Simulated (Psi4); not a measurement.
**BHLYP/aug-cc-pVDZ run of C2H2F2 (SMILES C=C(F)F)**

Aim: the vertical ionisation energy of C2H2F2 at BHLYP/aug-cc-pVDZ, from 2 runs. 

The calculation is run with Psi4 1.11.

1 further run of the same task is left out (set aside as unsound or not needed). Runs told in other sessions of the task aren't counted.

**Measured values to compare with.**

NIST CCCBDB quotes, for the gas: dipole moment 1.38 D.

How close the calculation comes is told below.

### Step 1. The system as given

C2H2F2 has 6 atoms, charge 0, and is taken as a singlet. SMILES: `C=C(F)F`. The coordinates come from a PBE0-D4/def2-TZVP relaxation.

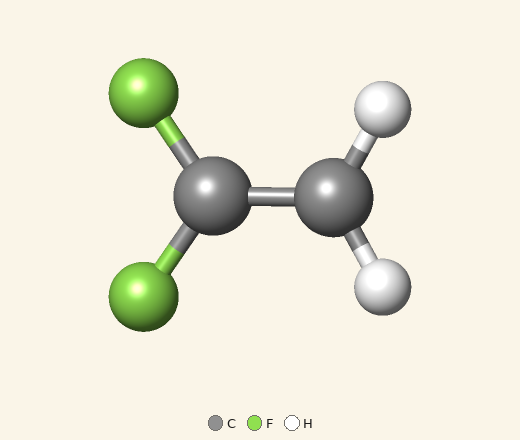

The structure, seen from a chosen angle (carbon grey, fluorine green, hydrogen white).

### Step 2. The energy at BHLYP/aug-cc-pVDZ

The input, c2h2f2.inp:

```
memory 1600 mb

molecule {
  0 1
  C     -0.115900     0.471000    -0.544400
  C      0.105000    -0.394600     0.420100
  F     -0.454900    -0.363600     1.607600
  F      0.919200    -1.422100     0.343000
  H      0.394200     0.360600    -1.488400
  H     -0.805600     1.284800    -0.384200
  symmetry c1
}

set globals {
  puream true
  e_convergence 1e-09
  d_convergence 1e-08
  scf_type pk
  dft_radial_points 99
  dft_spherical_points 590
}

energy("bhhlyp/aug-cc-pVDZ")
```

On the command line:

```sh
$ psi4 -i c2h2f2.inp -o c2h2f2.out -n 1
```

c2h2f2.out:

```text
Psi4 1.11 release

   => Loading Basis Set <=

    Name: AUG-CC-PVDZ
    Role: ORBITAL
    Keyword: BASIS

         ---------------------------------------------------------
                                   SCF
                              RKS Reference
                        1 Threads,   1525 MiB Core
         ---------------------------------------------------------

  ==> Geometry <==

    Molecular point group: c1
    Full point group: C1

    Geometry (in Angstrom), charge = 0, multiplicity = 1:

       Center              X                  Y                   Z               Mass
    ------------   -----------------  -----------------  -----------------  -----------------
         C           -0.245180140724     0.960754260150    -1.070538722887    12.000000000000
         C           -0.024280140724     0.095154260150    -0.106038722887    12.000000000000
         F           -0.584180140724     0.126154260150     1.081461277113    18.998403162730
         F            0.789919859276    -0.932345739850    -0.183138722887    18.998403162730
         H            0.264919859276     0.850354260150    -2.014538722887     1.007825032230
         H           -0.934880140724     1.774554260150    -0.910338722887     1.007825032230

  Running in c1 symmetry.

  Rotational constants: A =      0.37017  B =      0.35082  C =      0.18012 [cm^-1]
  Rotational constants: A =  11097.35410  B =  10517.30964  C =   5399.77446 [MHz]
  Nuclear repulsion =  118.253191627133290

  Charge       = 0
  Multiplicity = 1
  Electrons    = 32
  Nalpha       = 16
  Nbeta        = 16

  ==> Algorithm <==

  SCF Algorithm Type is PK.
  DIIS enabled.
  MOM disabled.
  Fractional occupation disabled.
  Guess Type is SAD.
  Energy threshold   = 1.00e-09
  Density threshold  = 1.00e-08
  Integral threshold = 1.00e-12

  ==> Primary Basis <==

  Basis Set: AUG-CC-PVDZ
    Blend: AUG-CC-PVDZ
    Number of shells: 46
    Number of basis functions: 110
    Number of Cartesian functions: 118
    Spherical Harmonics?: true
    Max angular momentum: 2

  ==> DFT Potential <==

   => LibXC <=

    Version 7.1.2

   => Composite Functional: BHANDHLYP <=

    BHandHLYP Hyb-GGA Exchange-Correlation Functional

    Defined through Gaussian implementation.

    Deriv               =              1
    GGA                 =           TRUE
    Meta                =          FALSE

    Exchange Hybrid     =           TRUE
    MP2 Hybrid          =          FALSE

   => Exchange Functionals <=

    0.5000         Becke 88

   => Exact (HF) Exchange <=

    0.5000               HF

   => Correlation Functionals <=

    1.0000   Lee, Yang & Parr

   => LibXC Density Thresholds  <==

    XC_HYB_GGA_XC_BHANDHLYP:  1.00E-15

   => Molecular Quadrature <=

    Radial Scheme          =       TREUTLER
    Pruning Scheme         =           NONE
    Nuclear Scheme         =       TREUTLER

    Blocking Scheme        =         OCTREE
    BS radius alpha        =              1
    Pruning alpha          =              1
    Radial Points          =             99
    Spherical Points       =            590
    Total Points           =         338724
    Total Blocks           =           2480
    Max Points             =            256
    Max Functions          =            110
    Weights Tolerance      =       1.00E-15

  ==> Integral Setup <==

  Using in-core PK algorithm.
   Calculation information:
      Number of atoms:                   6
      Number of AO shells:              46
      Number of primitives:            114
      Number of atomic orbitals:       118
      Number of basis functions:       110

      Integral cutoff                 1.00e-12
      Number of threads:                 1

  Performing in-core PK
  Using 37277130 doubles for integral storage.
  We computed 584209 shell quartets total.
  Whereas there are 584821 unique shell quartets.

  ==> DiskJK: Disk-Based J/K Matrices <==

    J tasked:                  Yes
    K tasked:                  Yes
    wK tasked:                  No
    Memory [MiB]:             1117
    Schwarz Cutoff:          1E-12

  Cached 2.7% of DFT collocation blocks in 0.028 [GiB].

  Minimum eigenvalue in the overlap matrix is 8.1265913357E-05.
  Reciprocal condition number of the overlap matrix is 9.4911569225E-06.
    Using symmetric orthogonalization.

  ==> Pre-Iterations <==

  SCF Guess: Superposition of Atomic Densities via on-the-fly atomic UHF (no occupation information).

   -------------------------
    Irrep   Nso     Nmo
   -------------------------
     A        110     110
   -------------------------
    Total     110     110
   -------------------------

  ==> Iterations <==

                        Total Energy        Delta E     RMS |[F,P]|

   @RKS iter SAD:  -276.46953217024316   -2.76470e+02   0.00000e+00
   @RKS iter   1:  -276.80309257213241   -3.33560e-01   5.49075e-03 DIIS/ADIIS
   @RKS iter   2:  -276.83434127510236   -3.12487e-02   4.86614e-03 DIIS/ADIIS
   @RKS iter   3:  -276.97595108753160   -1.41610e-01   7.07416e-04 DIIS/ADIIS
   @RKS iter   4:  -276.97895822690566   -3.00714e-03   1.70829e-04 DIIS/ADIIS
   @RKS iter   5:  -276.97911400288501   -1.55776e-04   4.20028e-05 DIIS
   @RKS iter   6:  -276.97912150941170   -7.50653e-06   2.05693e-05 DIIS
   @RKS iter   7:  -276.97912368552505   -2.17611e-06   3.61764e-06 DIIS
   @RKS iter   8:  -276.97912378336150   -9.78364e-08   5.53459e-07 DIIS
   @RKS iter   9:  -276.97912378576206   -2.40055e-09   7.68428e-08 DIIS
   @RKS iter  10:  -276.97912378581026   -4.82032e-11   6.17022e-09 DIIS
  Energy and wave function converged.

  ==> Post-Iterations <==

   Electrons on quadrature grid:
      Ntotal   =   32.0000000834 ; deviation = 8.338e-08

    Orbital Energies [Eh]
    ---------------------

    Doubly Occupied:

       1A    -25.378077     2A    -25.378071     3A    -10.784992
       4A    -10.610513     5A     -1.473227     6A     -1.408840
       7A     -0.912254     8A     -0.756317     9A     -0.687128
      10A     -0.634025    11A     -0.626023    12A     -0.556690
      13A     -0.543045    14A     -0.529843    15A     -0.501350
      16A     -0.330222

    Virtual:

      17A      0.009376    18A      0.033588    19A      0.042067
      20A      0.042919    21A      0.079529    22A      0.081472
      23A      0.092368    24A      0.113350    25A      0.122609
      26A      0.136420    27A      0.160789    28A      0.181677
      29A      0.200973    30A      0.204214    31A      0.222380
      32A      0.247816    33A      0.272653    34A      0.285612
      35A      0.289235    36A      0.289887    37A      0.296255
      38A      0.315738    39A      0.382973    40A      0.404459
      41A      0.407407    42A      0.415813    43A      0.429589
      44A      0.458559    45A      0.491445    46A      0.509758
      47A      0.512503    48A      0.518352    49A      0.558858
      50A      0.568452    51A      0.588839    52A      0.659492
      53A      0.660081    54A      0.674637    55A      0.716472
      56A      0.738921    57A      0.880195    58A      0.886117
      59A      0.896244    60A      0.911491    61A      0.980866
      62A      1.066948    63A      1.204976    64A      1.251261
      65A      1.273454    66A      1.316562    67A      1.319264
      68A      1.321724    69A      1.383416    70A      1.387483
      71A      1.418292    72A      1.424427    73A      1.430254
      74A      1.500816    75A      1.507311    76A      1.560110
      77A      1.613790    78A      1.677407    79A      1.683968
      80A      1.743963    81A      1.832604    82A      1.834923
      83A      1.863392    84A      1.896301    85A      1.907639
      86A      1.943604    87A      1.989809    88A      2.054261
      89A      2.163406    90A      2.188657    91A      2.306975
      92A      2.314185    93A      2.395709    94A      2.491715
      95A      2.514462    96A      2.747536    97A      3.030108
      98A      3.084572    99A      3.231890   100A      3.658737
     101A      4.610661   102A      4.627441   103A      4.653871
     104A      4.674729   105A      4.677465   106A      4.688648
     107A      4.711567   108A      4.744278   109A      4.831042
     110A      4.927225

    Final Occupation by Irrep:
              A
    DOCC [    16 ]
    NA   [    16 ]
    NB   [    16 ]

  @RKS Final Energy:  -276.97912378581026

   => Energetics <=

    Nuclear Repulsion Energy =            118.2531916271332904
    One-Electron Energy =                -616.1535576596504598
    Two-Electron Energy =                 237.7242535735404374
    DFT Exchange-Correlation Energy =     -16.8030113268335413
    Empirical Dispersion Energy =           0.0000000000000000
    VV10 Nonlocal Energy =                  0.0000000000000000
    Total Energy =                       -276.9791237858102591

Computation Completed

Properties will be evaluated at   0.000000,   0.000000,   0.000000 [a0]

Properties computed using the SCF density matrix

 Multipole Moments:

 ------------------------------------------------------------------------------------
     Multipole            Electronic (a.u.)      Nuclear  (a.u.)        Total (a.u.)
 ------------------------------------------------------------------------------------

 L = 1.  Multiply by 2.5417464519 to convert [e a0] to [Debye]
 Dipole X            :          0.7291424           -0.8221528           -0.0930103
 Dipole Y            :         -2.8569287            3.2212958            0.3643671
 Dipole Z            :          3.1833893           -3.5894198           -0.4060305
 Magnitude           :                                                    0.5534212

 ------------------------------------------------------------------------------------

	total time  =         38 seconds =       0.63 minutes

    Psi4 run time: 0:00:38.72
```

It took 41 s on 1 thread of Intel Xeon Platinum 8259CL at 2.50GHz (Skylake/Cascade Lake), shared host; peak memory 0.55 GiB.

(Continued in part 2 of 2.)
